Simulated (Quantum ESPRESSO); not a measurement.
# TePb (Fm-3m): modes at Γ and the response to a field

Which modes does TePb (Fm-3m) have at the zone centre?

Calculated with Quantum ESPRESSO 7.5; DFT PBE, scalar-relativistic, plane waves, GBRV ultrasoft pseudopotentials.

**Measured values to reproduce.**

For PbTe, rocksalt (melt-grown single-crystal fragment, about 42 um across, 125 K), “Correlated local dipoles in PbTe” (2017, arxiv:1709.02863) gives, by single-crystal x-ray diffraction: lattice constant a (cubic lattice constant a at 125 K) 6.4397 ± 0.0001 Å.

For PbTe, rock salt (bulk crystal, 300 K), “Lattice Properties of PbX (X = S, Se, Te): Experimental Studies and ab initio Calculations Including Spin-Orbit Effects” (2008, arxiv:0808.3152) quotes earlier work: infrared mode (TO at Gamma) 32 cm⁻¹ [soft, strongly temperature-dependent mode (18 cm-1 at 5 K); room-temperature value not …].

This is a report of a sequence of runs, with most program output left out.

## 1. The structure

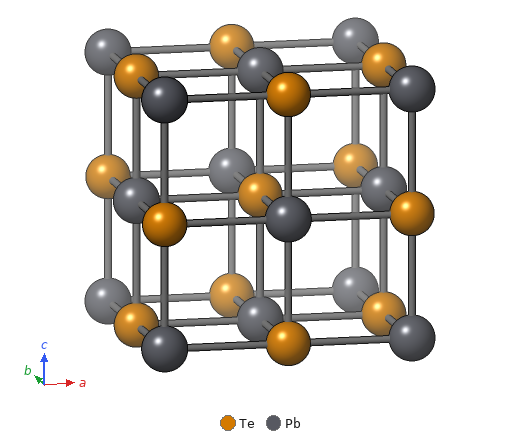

The starting structure, seen slightly off an axis (tellurium orange, lead dark grey). This picture shows the conventional cell, with its axes. Some periodic images of atoms are drawn too.

## 2. A first look

A cheap run with smearing and empty bands tells whether the crystal has a gap, which decides between fixed occupations and smearing later on.

probe.in reads:

```
&CONTROL
  calculation = 'scf'
  prefix      = 'x'
  outdir      = './tmp'
  pseudo_dir  = './pseudo'
  tprnfor     = .true.
  tstress     = .true.
  verbosity   = 'high'
/
&SYSTEM
  ibrav       = 0
  nat         = 2
  ntyp        = 2
  ecutwfc     = 50.0
  ecutrho     = 400.0
  occupations = 'smearing'
  smearing    = 'gaussian'
  degauss     = 0.01
/
&ELECTRONS
  conv_thr         = 1.0d-07
  mixing_beta      = 0.7
  electron_maxstep = 100
/
ATOMIC_SPECIES
 Te    127.6000  Te.upf
 Pb    207.2000  Pb.upf
CELL_PARAMETERS angstrom
    -3.231000000    0.000000000    3.231000000
     0.000000000    3.231000000    3.231000000
    -3.231000000    3.231000000    0.000000000
ATOMIC_POSITIONS crystal
 Te     0.500000000   0.500000000   0.500000000
 Pb     0.000000000   0.000000000   0.000000000
K_POINTS automatic
 6 6 6 0 0 0
```

On the command line:

```bash
OMP_NUM_THREADS=1 mpirun -n 4 pw.x -nk 4 -in probe.in > probe.out
```

Wall time 5.1 s (4 MPI ranks of Arm Neoverse V2, shared host); 20 s of CPU time.

This step gave:

```yaml
volume_per_atom: 33.73 Å³
pressure: 1.994 GPa
gap_on_the_k_mesh: 0.7052 eV
```

A gap of 0.71 eV opens on this mesh, so the crystal is taken as an insulator; the start stands at 2.0 GPa.

## 3. Relaxing the cell and atoms

The relaxation runs at a cutoff a fifth above that of the response, since stress converges more slowly with the basis than frequencies do. Forces and stress are brought to rest with tight thresholds.

relax.in reads:

```
&CONTROL
  calculation   = 'vc-relax'
  prefix        = 'x'
  outdir        = './tmp'
  pseudo_dir    = './pseudo'
  tprnfor       = .true.
  tstress       = .true.
  forc_conv_thr = 2.0d-05
  etot_conv_thr = 1.0d-07
  nstep         = 40
/
&SYSTEM
  ibrav       = 0
  nat         = 2
  ntyp        = 2
  ecutwfc     = 60
  ecutrho     = 480.0
  occupations = 'fixed'
  nbnd        = 12
/
&ELECTRONS
  conv_thr         = 1.0d-11
  mixing_beta      = 0.7
  electron_maxstep = 100
/
&IONS
/
&CELL
  press_conv_thr = 0.2
/
ATOMIC_SPECIES
 Te    127.6000  Te.upf
 Pb    207.2000  Pb.upf
CELL_PARAMETERS angstrom
    -3.231000000    0.000000000    3.231000000
     0.000000000    3.231000000    3.231000000
    -3.231000000    3.231000000    0.000000000
ATOMIC_POSITIONS crystal
 Te     0.500000000   0.500000000   0.500000000
 Pb     0.000000000   0.000000000   0.000000000
K_POINTS automatic
 8 8 8 0 0 0
```

On the command line:

```bash
OMP_NUM_THREADS=1 mpirun -n 4 pw.x -nk 4 -in relax.in > relax.out
```

The job ended after 78 s (4 MPI ranks; 5.2 min of CPU time).

Relaxation path:

| step | energy less that of the first step (eV) | largest force (eV/Å) | pressure (GPa) | volume (Å³) |
| --- | --- | --- | --- | --- |
| 1 | 0.0000 | 0.0000 | 1.99 | 67.46 |
| 2 | -0.0075 | 0.0000 | 1.52 | 68.14 |
| 3 | -0.0135 | 0.0000 | 1.03 | 68.90 |
| 4 | -0.0184 | 0.0000 | 0.34 | 70.05 |
| 5 | -0.0190 | 0.0000 | 0.01 | 70.63 |
| 6 | -0.0190 | 0.0000 | 0.00 | 70.66 |
| 7 | -0.0192 | 0.0000 | -0.01 | 70.66 |

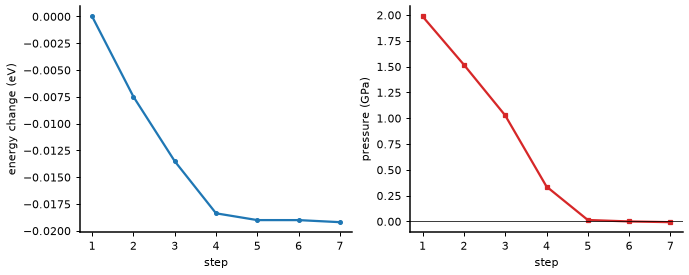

Energy and pressure along the relaxation.

| conventional cell, symmetrised | before | after | change |
| --- | --- | --- | --- |
| a (Å) | 6.462 | 6.563 | +1.6 % |
| b (Å) | 6.462 | 6.563 | +1.6 % |
| c (Å) | 6.462 | 6.563 | +1.6 % |
| volume (Å³/atom) | 33.73 | 35.33 | +4.7 % |

Final coordinates:

```
Te Pb
1.0
    -3.28128    0.00000    3.28128
     0.00000    3.28128    3.28128
    -3.28128    3.28128    0.00000
Te Pb
1 1
Direct
  0.50000 0.50000 0.50000
  0.00000 0.00000 0.00000
```

The last row of the table of steps is pw.x's closing run on a basis chosen anew for the final cell, so its energy can jump.

Numbers from this step:

- volume per atom: 35.33 Å³
- pressure: -0.007000 GPa
- gap on the k-mesh: 0.8025 eV

The volume changes by +4.7 % from the cell with which this run began.

## 4. Self-consistent run for the response

The response is built on this ground state, so it is converged far tighter than an energy would need. With a gap, occupations are fixed, which also allows the response to an electric field.

scf.in reads:

```
&CONTROL
  calculation = 'scf'
  prefix      = 'x'
  outdir      = './tmp'
  pseudo_dir  = './pseudo'
  tprnfor     = .true.
  tstress     = .true.
/
&SYSTEM
  ibrav       = 0
  nat         = 2
  ntyp        = 2
  ecutwfc     = 50.0
  ecutrho     = 400.0
  occupations = 'fixed'
  nbnd        = 12
/
&ELECTRONS
  conv_thr         = 1.0d-12
  mixing_beta      = 0.7
  electron_maxstep = 100
/
ATOMIC_SPECIES
 Te    127.6000  Te.upf
 Pb    207.2000  Pb.upf
CELL_PARAMETERS angstrom
    -3.281283288    0.000000000    3.281283288
     0.000000000    3.281283288    3.281283288
    -3.281283288    3.281283288    0.000000000
ATOMIC_POSITIONS crystal
 Te     0.500000000   0.500000000   0.500000000
 Pb     0.000000000   0.000000000   0.000000000
K_POINTS automatic
 8 8 8 0 0 0
```

On the command line:

```bash
OMP_NUM_THREADS=1 mpirun -n 4 pw.x -nk 4 -in scf.in > scf.out
```

Run time: 14 s. Hardware: 4 MPI ranks; 54 s of CPU time.

Read from the output:

```
pressure : -0.018 GPa
```

The cell stands at -0.018 GPa, close enough for phonons.

## 5. Zone-centre response

At q = 0 one unit cell holds all displacements; symmetry groups them into irreducible representations that are solved one by one. The response to a field gives ε∞ and the Born charges, which polar modes need.

ph.in reads:

```
phonons
&INPUTPH
  prefix = 'x'
  outdir = './tmp'
  fildyn = 'g.dyn'
  tr2_ph = 1.0d-18
  epsil  = .true.
/
0.000000000000 0.000000000000 0.000000000000
```

On the command line:

```bash
OMP_NUM_THREADS=1 mpirun -n 4 ph.x -nk 4 -in ph.in > ph.out
```

It took 2.8 min on 4 MPI ranks.

This step gave:

* miss of the charge sum rule: 0.02088 e
* largest acoustic frequency at the zone centre before the sum rule: -0.78 cm⁻¹
* highest optical zone-centre mode (no LO-TO term): 19.75 cm⁻¹
* lowest optical zone-centre mode: 19.75 cm⁻¹
* mean high-frequency dielectric constant: 27.49
* largest Born charge in size (third of the trace): 5.745 e

Born charge (rows field, columns displacement), before the sum rule (e), principal values of the symmetric part by kind of site:

| atom | atoms with these values | low | middle | high | mean |
| --- | --- | --- | --- | --- | --- |
| Te1 | 1 | -5.75 | -5.75 | -5.75 | -5.75 |
| Pb2 | 1 | 5.72 | 5.72 | 5.72 | 5.72 |

In full for Te1:

```
-5.75  0.00  0.00
 0.00 -5.75  0.00
 0.00  0.00 -5.75
```

High-frequency dielectric tensor:

```
27.49  0.00  0.00
 0.00 27.49  0.00
 0.00  0.00 27.49
```

The acoustic modes at Γ come out as far as 0.8 cm⁻¹ from zero, where they should vanish, a small numerical error; the Born charges miss their sum rule by 0.021 e, which is fair.

## 6. Zone-centre analysis

A rigid shift of the crystal must cost nothing, but grids and finite bases break this; the acoustic sum rule is imposed before the matrix is diagonalised again. With Born charges the intensities follow, and the static dielectric tensor.

dynmat.in reads:

```
&INPUT
  fildyn = 'g.dyn'
  asr    = 'simple'
  fileig = 'dynmat.eig'
  lperm  = .true.
/
```

On the command line:

```bash
dynmat.x -in dynmat.in > dynmat.out
```

Elapsed: 0.51 s, on 1 thread.

Read from the output:

| Quantity | Value |
| --- | --- |
| highest optical zone-centre mode (no LO-TO term) | 19.77 cm⁻¹ |
| lowest optical zone-centre mode | 19.77 cm⁻¹ |
| mean static dielectric constant | 769.5 |

Unit eigenvectors of the mass-weighted matrix after the sum rule; no LO-TO term. Modes at Γ, with each element's share of the kinetic energy:

| mode | frequency (cm⁻¹) | symmetry | Te % | Pb % |
| --- | --- | --- | --- | --- |
| 1 | 0.0 | acoustic | 38 | 62 |
| 2 | 0.0 | acoustic | 38 | 62 |
| 3 | 0.0 | acoustic | 38 | 62 |
| 4 | 19.8 | T1u | 62 | 38 |
| 5 | 19.8 | T1u | 62 | 38 |
| 6 | 19.8 | T1u | 62 | 38 |

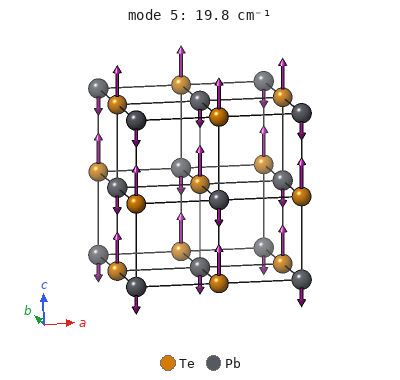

Displacement patterns of mode 5 at Γ; arrows are exaggerated. Some periodic images of atoms are drawn too.

Degenerate modes summed, no LO-TO term. Lines of the infrared spectrum (strongest = 100):

| position (cm⁻¹) | lines merged | label | IR intensity, relative |
| --- | --- | --- | --- |
| 20 | 3 | T1u | 100 |

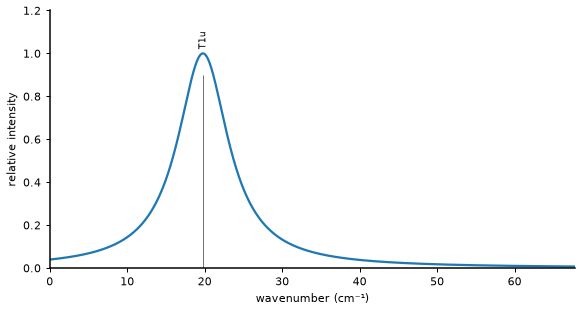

The infrared spectrum, broadened with Lorentzians of width 8 cm⁻¹; bars mark the lines.

Static dielectric tensor (ions relaxed, fixed cell):

```
769.5   0.0   0.0
  0.0 769.5   0.0
  0.0   0.0 769.5
```

The rule moves no optical mode by more than 0.1 cm⁻¹.

## 7. Check by a frozen phonon

The atoms are moved along one mode, by 0.015 Å at most in any Cartesian component, and the restoring forces give its frequency without the response code: a check of the response kernel of this functional.

frozen.in, as its differences from scf.in of step 4:

```diff
@@ -6,3 +6,2 @@
   tprnfor     = .true.
-  tstress     = .true.
 /
@@ -18,3 +17,3 @@
 &ELECTRONS
-  conv_thr         = 1.0d-12
+  conv_thr         = 1.0d-11
   mixing_beta      = 0.7
@@ -30,4 +29,4 @@
 ATOMIC_POSITIONS crystal
- Te     0.500000000   0.500000000   0.500000000
- Pb     0.000000000   0.000000000   0.000000000
+ Te     0.497714309   0.502285691   0.502285691
+ Pb     0.001407685  -0.001407685  -0.001407685
 K_POINTS automatic
```

On the command line:

```bash
OMP_NUM_THREADS=1 mpirun -n 4 pw.x -nk 4 -in frozen.in > frozen.out
```

Elapsed: 15 s, on 4 MPI ranks; 58 s of CPU time.

Numbers from this step:

```
gap on the k-mesh              : 0.8053 eV
frequency from the forces      : 20.5 cm⁻¹
frequency from linear response : 19.8 cm⁻¹
```

The forces give 20.5 cm⁻¹ against 19.8 cm⁻¹ from linear response after the sum rule.

## 8. The LO-TO splitting (1 0 0)

A longitudinal polar mode sets up a macroscopic field that stiffens it; the term hangs on the direction from which q goes to zero.

dynmat.in reads:

```
&INPUT
  fildyn = 'g.dyn'
  asr    = 'simple'
  fileig = 'dynmat.eig'
  q(1)   = 1.0
  q(2)   = 0.0
  q(3)   = 0.0
/
```

On the command line:

```bash
dynmat.x -in dynmat.in > dynmat.out
```

It took 0.5 s on 1 thread.

Numbers from this step:

| Item | Value |
| --- | --- |
| highest mode moved by the LO-TO term | 104.6 cm⁻¹ |

Zone-centre frequencies as printed; negative means imaginary. Modes:

| mode | frequency (cm⁻¹) |
| --- | --- |
| 1 | 0 |
| 2 | 0 |
| 3 | 0 |
| 4 | 19.77 |
| 5 | 19.77 |
| 6 | 104.6 |

The field moves one mode, from 20 to 105 cm⁻¹; the others stay.

## 9. Ground state, volume × 0.94

Bonds stiffen under compression, so frequencies follow the volume; the atoms are not relaxed anew.

Changes to scf.in since step 4:

```diff
@@ -26,5 +26,5 @@
 CELL_PARAMETERS angstrom
-    -3.281283288    0.000000000    3.281283288
-     0.000000000    3.281283288    3.281283288
-    -3.281283288    3.281283288    0.000000000
+    -3.214299528    0.000000000    3.214299528
+     0.000000000    3.214299528    3.214299528
+    -3.214299528    3.214299528    0.000000000
 ATOMIC_POSITIONS crystal
```

On the command line:

```bash
OMP_NUM_THREADS=1 mpirun -n 4 pw.x -nk 4 -in scf.in > scf.out
```

The job ended after 11 s (4 MPI ranks).

Numbers from this step:

* volume per atom: 33.21 Å³
* pressure: 2.740 GPa
* gap on the k-mesh: 0.6693 eV

## 10. Linear response at Γ, volume × 0.94

It starts from a fresh copy of the ground state of step 9.

Changes to ph.in since step 5:

```diff
@@ -4,3 +4,3 @@
   outdir = './tmp'
-  fildyn = 'g.dyn'
+  fildyn = 's.dyn'
   tr2_ph = 1.0d-18
```

On the command line:

```bash
OMP_NUM_THREADS=1 mpirun -n 4 ph.x -nk 4 -in ph.in > ph.out
```

Wall time 2.8 min (4 MPI ranks).

Numbers from this step:

```
miss of the charge sum rule                                       : 0.04426 e
largest acoustic frequency at the zone centre before the sum rule : -0.4 cm⁻¹
highest optical zone-centre mode (no LO-TO term)                  : 50.07 cm⁻¹
lowest optical zone-centre mode                                   : 50.07 cm⁻¹
mean high-frequency dielectric constant                           : 31.38
largest Born charge in size (third of the trace)                  : 5.841 e
```

Born charge (rows field, columns displacement), before the sum rule (e), principal values of the symmetric part by kind of site:

| atom | atoms with these values | low | middle | high | mean |
| --- | --- | --- | --- | --- | --- |
| Te1 | 1 | -5.84 | -5.84 | -5.84 | -5.84 |
| Pb2 | 1 | 5.80 | 5.80 | 5.80 | 5.80 |

In full for Te1:

```
-5.84  0.00  0.00
 0.00 -5.84  0.00
 0.00  0.00 -5.84
```

High-frequency dielectric tensor:

```
31.38  0.00  0.00
 0.00 31.38  0.00
 0.00  0.00 31.38
```

The highest optical mode without the LO-TO term lies at 50.1 cm⁻¹.

## 11. Ground state, volume × 0.97

Changes to scf.in since step 9:

```diff
@@ -26,5 +26,5 @@
 CELL_PARAMETERS angstrom
-    -3.214299528    0.000000000    3.214299528
-     0.000000000    3.214299528    3.214299528
-    -3.214299528    3.214299528    0.000000000
+    -3.248136746    0.000000000    3.248136746
+     0.000000000    3.248136746    3.248136746
+    -3.248136746    3.248136746    0.000000000
 ATOMIC_POSITIONS crystal
```

On the command line:

```bash
OMP_NUM_THREADS=1 mpirun -n 4 pw.x -nk 4 -in scf.in > scf.out
```

Run time: 10 s. Hardware: 4 MPI ranks; 41 s of CPU time.

Numbers from this step:

| Quantity | Value |
| --- | --- |
| volume per atom | 34.27 Å³ |
| pressure | 1.246 GPa |
| gap on the k-mesh | 0.7404 eV |

## 12. Linear response at Γ, volume × 0.97

It starts from a fresh copy of the ground state of step 11.

ph.in is that of step 10.

On the command line:

```bash
OMP_NUM_THREADS=1 mpirun -n 4 ph.x -nk 4 -in ph.in > ph.out
```

The job ended after 2.8 min (4 MPI ranks).

Read from the output:

* miss of the charge sum rule: 0.03007 e
* largest acoustic frequency at the zone centre before the sum rule: -0.91 cm⁻¹
* highest optical zone-centre mode (no LO-TO term): 37.33 cm⁻¹
* lowest optical zone-centre mode: 37.33 cm⁻¹
* mean high-frequency dielectric constant: 29.15
* largest Born charge in size (third of the trace): 5.788 e

Born charge (rows field, columns displacement), before the sum rule (e), principal values of the symmetric part by kind of site:

| atom | atoms with these values | low | middle | high | mean |
| --- | --- | --- | --- | --- | --- |
| Te1 | 1 | -5.79 | -5.79 | -5.79 | -5.79 |
| Pb2 | 1 | 5.76 | 5.76 | 5.76 | 5.76 |

In full for Te1:

```
-5.79  0.00  0.00
 0.00 -5.79  0.00
 0.00  0.00 -5.79
```

The highest optical mode without the LO-TO term lies at 37.3 cm⁻¹, -12.7 from the run before.

## 13. Self-consistent run for the response, volume × 1.03

Changes to scf.in since step 11:

```diff
@@ -26,5 +26,5 @@
 CELL_PARAMETERS angstrom
-    -3.248136746    0.000000000    3.248136746
-     0.000000000    3.248136746    3.248136746
-    -3.248136746    3.248136746    0.000000000
+    -3.313773354    0.000000000    3.313773354
+     0.000000000    3.313773354    3.313773354
+    -3.313773354    3.313773354    0.000000000
 ATOMIC_POSITIONS crystal
```

On the command line:

```bash
OMP_NUM_THREADS=1 mpirun -n 4 pw.x -nk 4 -in scf.in > scf.out
```

The job ended after 12 s (4 MPI ranks; 46 s of CPU time).

Read from the output:

```
volume per atom   : 36.39 Å³
pressure          : -1.088 GPa
gap on the k-mesh : 0.8562 eV
```

(Part 1 of 2 ends here.)

[Host names and launcher messages were left out of these logs when they were recorded.]

[Logs are printed without paths, hosts, clocks, repeated set-up lines and the standing remarks that a program may print on its own settings, such as how far it seeks lower states.]

[Hosts, paths, dates, database ids (printed as entryN), source tags and the programs' standing remarks are cut or masked in the printed files.]
